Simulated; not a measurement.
# CdPbS2: single-point calculation

- system: CdPbS2 (4 atoms in the cell)
- method: DFT PBEsol, scalar-relativistic, plane waves, PAW, no spin polarisation

The structure derives from a Materials Project entry. It belongs to a series of runs on one base structure; here: states of the whole zone by energy, transport at constant relaxation time.

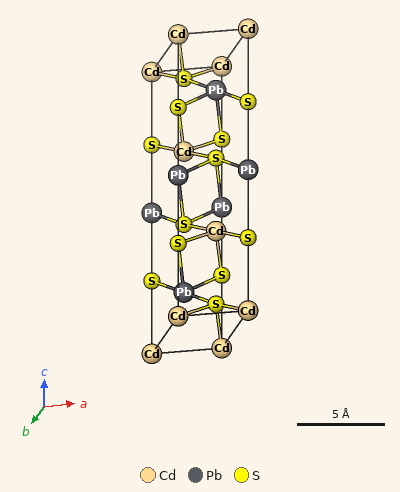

Figure 1. The structure (ball-and-stick view of the cell 3 times as large as that of the calculation, set on its symmetry axes, seen at an oblique angle). Near neighbours in the crystal (not all of them lie inside the picture): Cd has 6 S at 2.78 Å; Pb has 6 S at 2.98 Å; S has 3 Cd at 2.78 Å and 3 Pb at 2.98 Å.

**Summary**

- outcome: converged
- space group (tolerance 0.01 Å): R-3m (166)
- electrons treated: 46
- free energy: −21710.8809 eV
- Fermi energy: 9.018 eV
- gap on the k-point mesh: 0.87 eV
- pressure: −3.58 GPa
- largest force (length of the vector): 0.038 eV/Å
- hardware: 4 threads of Arm Neoverse V2, 24 GiB of memory available, shared host
- wall time: 5.9 min (CPU time 21 min)
- peak memory: 2 GiB

**Remarks**

Spin–orbit coupling is left out, which matters for Pb.

**Input file**
```yaml
crystal:
  lattice:
    - [2.0392872329, 1.1773830328, 6.6225890867]
    - [-2.0392872329, 1.1773830328, 6.6225890867]
    - [0.0, -2.3547660658, 6.6225890867]
  atoms:
    - { symbol: Cd, position: [0.0, 0.0, 0.0] }
    - { symbol: Pb, position: [0.5, 0.5, 0.5] }
    - { symbol: S, position: [0.741278, 0.741278, 0.741278] }
    - { symbol: S, position: [0.258722, 0.258722, 0.258722] }
basis:
  ecutwfc: 420
  ecutrho_ratio: 4
kpoints:
  mp_grid: { grid: [10, 10, 10] }
hamiltonian:
  xc: pbesol
scf:
  occupations: { method: gaussian, width: 0.05 }
output:
  forces: true
  stress: true
  eigenvalues: true
  states_by_energy: { minimum_broadening: 0.05 }
```

Launch command:
```bash
dft run input.yaml --threads 4 --pin off --max-ram 9216MiB --backend cpu --events-out ev --progress --plain --runs-dir out
```

**Log**
```
basis.fft_grid_basis auto: the FFT boxes are laid along the combinations [[1, 0, -1], [0, 1, -1], [0, 0, 1]] of the cell's own vectors, 4.079, 4.079 and 7.029 Å long. The dense box has 30×30×48 points. Along the cell's own vectors, as sized, it would have 48×48×48, 2.56 times as many. Of the 12 symmetry operations that the crystal satisfies within crystal.symmetry.tolerance (time reversal apart; of a slab, those that keep its plane) the dense box along the cell's own vectors carries 12, and the one as laid loses 8 of those. basis.fft_grid_basis: typed keeps the cell's own vectors: state it where this run's energies or levels are differenced outside the engine with another run's, or held beside a run that keeps those vectors.
Engine: dft, aarch64-unknown-linux-gnu
Pseudopotentials: kind: paw
Pseudopotential: Cd, paw, valence charge 20, recommended cutoff 420 eV (normal), Cd.paw
Pseudopotential: Pb, paw, valence charge 14, recommended cutoff 420 eV (normal), Pb.paw
Pseudopotential: S, paw, valence charge 6, recommended cutoff 420 eV (normal), S.paw
Functional definition: PBEsol
  exchange = pbesol_x
  correlation = pbesol_c
Crystal: 4 atoms, lattice volume = 95.406 Å³
Basis set: ecut = 420 eV, 1865 PW (Γ), FFT grids on a1−a3, a2−a3, a3, exchange–correlation on 60×60×96 points (8 copies of the dense FFT grid, shifted against one another)
Bands: 28, of which v1, the nominal top of the filled ones, is band 23 counted from 1 (22 counted from 0)
Symmetry: 12 space group operations
Space group: R-3m (ITA 166), of the structure as read, at distance tolerance 4.6e-5 Å
k-points: 116 of 1000
Non-local potential: Cd, projectors of the file, l = 0: 3, l = 1: 2, l = 2: 2, l = 3: 1
Non-local potential: Pb, projectors of the file, l = 0: 2, l = 1: 2, l = 2: 2, l = 3: 2
Non-local potential: S, projectors of the file, l = 0: 2, l = 1: 2, l = 2: 2
PAW form: soft (Blöchl's): semilocal exchange-correlation on the pseudo side does not see the compensation charge
PAW frozen core: Cd, regenerated for the run's functional, and the local potential with it (the file was generated under x = pbe(κ = 0.804, μ = 0.2195149727645171), c = pbe(β = 0.06672455060314922))
PAW frozen core: Pb, regenerated for the run's functional, and the local potential with it (the file was generated under x = pbe(κ = 0.804, μ = 0.2195149727645171), c = pbe(β = 0.06672455060314922))
PAW frozen core: S, regenerated for the run's functional, and the local potential with it (the file was generated under x = pbe(κ = 0.804, μ = 0.2195149727645171), c = pbe(β = 0.06672455060314922))
PAW one-centre angular grid: Cd, 590 points (default); XC on 64 Gauss nodes
PAW one-centre angular grid: Pb, 590 points (default); XC on 64 Gauss nodes
PAW one-centre angular grid: S, 110 points (default); XC on 64 Gauss nodes
Initial density: superposition of atomic densities (neutral atoms: chi_scale 0, normalization atom), corrected by the library's trained network
Initial wavefunctions: pseudopotential atomic-orbital guess
Functional: x = pbesol(κ = 0.804, μ = 0.12345679012345678), c = pbesol(β = 0.046)
SCF iter   1: F=—  HF=-21710.890706 eV  |F-HF|=—  |Δ(HF+E_count)|=         —  Δρ=5.03e-3  dr2=3.66e-2  ethr=1.77e-3  ⟨swp⟩=6.3  Hψ=13907  notcnv=0
preconditioner: auto → Resta (q_TF=auto, 2.416 Å⁻¹)  ε∞=4.5  [insulator: Δε(μ)=0.794 eV  Ē_g=12.515 eV  σ=0.050 eV  W_gap=1.00  n_scr=28 (ndim 8)  ℏωp=23.4 eV  f_vac=0.005  D(μ)=0.00/eV (n_scr^D=0)  ε∞_Penn≈4.5]
SCF iter   2: F=—  HF=-21710.881808 eV  |F-HF|=—  |Δ(HF+E_count)|=   8.90e-3  Δρ=1.72e-3  dr2=3.99e-3  ethr=7.95e-5  ⟨swp⟩=2.4  Hψ=5603  notcnv=0  defer=27
SCF iter   3: F=—  HF=-21710.880894 eV  |F-HF|=—  |Δ(HF+E_count)|=   9.14e-4  Δρ=4.98e-4  dr2=2.23e-4  ethr=8.67e-6  ⟨swp⟩=2.0  Hψ=3992  notcnv=0  defer=27
SCF iter   4: F=—  HF=-21710.880915 eV  |F-HF|=—  |Δ(HF+E_count)|=   2.06e-5  Δρ=1.55e-4  dr2=2.32e-5  ethr=4.85e-7  ⟨swp⟩=3.0  Hψ=5782  notcnv=0  defer=27
SCF iter   5: F=—  HF=-21710.880900 eV  |F-HF|=—  |Δ(HF+E_count)|=   1.54e-5  Δρ=4.87e-5  dr2=2.21e-6  ethr=5.05e-8  ⟨swp⟩=2.0  Hψ=5684  notcnv=0  defer=27
SCF iter   6: F=—  HF=-21710.880901 eV  |F-HF|=—  |Δ(HF+E_count)|=   9.67e-7  Δρ=1.23e-5  dr2=1.62e-7  ethr=4.79e-9  ⟨swp⟩=2.0  Hψ=5582  notcnv=0  defer=27
SCF iter   7: F=-21710.880901 eV  HF=-21710.880901 eV  |F-HF|=3.46e-9  |Δ(HF+E_count)|=   1.51e-7  Δρ=2.82e-6  dr2=6.84e-9  ethr=2.17e-10  ⟨swp⟩=8.3  Hψ=14176  notcnv=0
SCF 1 converged in 7 iterations: F = -21710.880901 eV  dr2 = 6.84e-9
  greatest PAW one-centre occupation: 1.000 electrons in one spin orbital (limit 2), on the Cd atom at site 0 (counted from 0), in its partial waves of l = 0
NSCF: frozen V_eff on 8 k-points
SCF converged after 7 iterations
Free energy (F): -21710.880901 eV
Harris-Foulkes:  -21710.880901 eV  (|F-HF|=3.46e-9)
Internal energy: -21710.880901 eV  (E = F + TS)
E sigma→0 (E₀):  -21710.880901 eV
Fermi energy:    9.018061 eV
--- Per-component energies (eV) ---
  E_band       = -524.599766
  E_kinetic    = 1001.845843
  E_local      = -5139.207612  (includes V_loc(G=0)·N_el)
  E_nonlocal   = 447.019950
  E_hartree    = 2287.391851
  E_xc         = -585.536057
  E_vxc        = -526.746298  (∫ρ·V_xc dr)
  E_paw        = -15436.322026  (= ΣΔE_a)
  E_vpaw       = -882.299882  (= ΣTr[D̂ρ^β])
  E_aug_tail   = 0.000061  (compensation charges beyond the density's cutoff)
  E_ewald      = -4286.600886
  E_core_change = 0.527975  (= ΣΔE_core)
  E_smearing   = -0.000000  (= −TS)
  E_closure    = -0.000000  (closes the sum)
  Σ components = -21710.880901   (vs F -21710.880901, Δ=0.00e0)
--- Forces (eV/Å), atoms counted from 1 ---
  atom   1  Cd     0.00000000     0.00000000     0.00000000
  atom   2  Pb     0.00000000     0.00000000     0.00000000
  atom   3  S      0.00000000     0.00000000    -0.03791413
  atom   4  S      0.00000000    -0.00000000     0.03791413
  max |Σ_I F_I| component: 1.64e-32 eV/Å
--- Stress (GPa, compression-positive) ---
       -3.650313       0.000000       0.000000
        0.000000      -3.650313      -0.000000
        0.000000      -0.000000      -3.426777
  P = ⅓ Tr σ = -3.5758 GPa (-35.758 kbar)
--- Band table (eV; the first three rows and the last of 116) ---
  k-point 0: bands = ["-93.2640", "-54.3761", "-54.3602", "-54.3602", "-8.0063", "-8.0063", "-7.9861", "-7.9572", "-7.9572", "-4.5724", "-3.3687", "0.1851", "0.4789", "0.4789", "0.7237", "0.7237", "1.1167", "5.9877", "6.9355", "7.0654", "7.0654", "7.5881", "7.5881", "10.2565", "11.8055", "11.8055", "11.9327", "15.9763"]
  k-point 1: bands = ["-93.2640", "-54.3761", "-54.3602", "-54.3602", "-8.0101", "-8.0002", "-7.9823", "-7.9633", "-7.9581", "-4.4954", "-3.3503", "0.2312", "0.4902", "0.5090", "0.7190", "0.7245", "1.1254", "5.4511", "6.7446", "7.0094", "7.1780", "7.4533", "7.6236", "10.5939", "10.8717", "11.9880", "13.1173", "15.1483"]
  k-point 2: bands = ["-93.2640", "-54.3761", "-54.3603", "-54.3602", "-8.0233", "-7.9847", "-7.9785", "-7.9696", "-7.9597", "-4.2766", "-3.3030", "0.2931", "0.5139", "0.6089", "0.7074", "0.7340", "1.1796", "4.7821", "5.7463", "6.8528", "6.9963", "7.1580", "8.1081", "10.2372", "11.5521", "12.3599", "12.9554", "14.4038"]
  k-point 115: bands = ["-93.2640", "-54.3761", "-54.3602", "-54.3602", "-8.0063", "-8.0063", "-7.9854", "-7.9571", "-7.9571", "-4.1213", "-4.0207", "0.4777", "0.4777", "0.5820", "0.7225", "0.7225", "1.2347", "4.7632", "7.2389", "7.2389", "7.3469", "7.3469", "8.5730", "9.5866", "12.4704", "12.4704", "12.6523", "13.7812"]
```

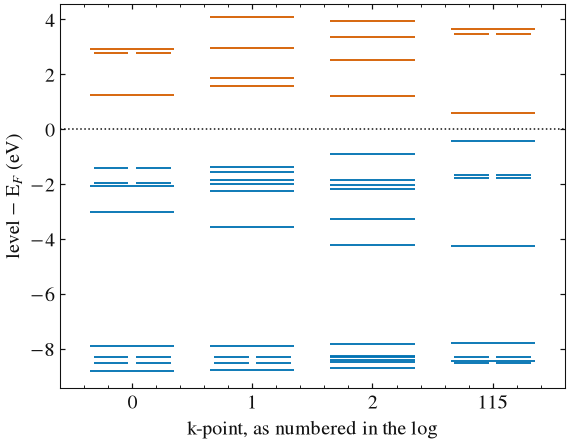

Figure 2. Kohn–Sham levels near the Fermi level (dotted) at the few k-points that the log prints; levels within 0.02 eV of each other stand side by side. Among these points the highest filled and lowest empty levels are 1.01 eV apart; the gap on the full mesh, 0.87 eV, has an edge at a point that isn't printed.
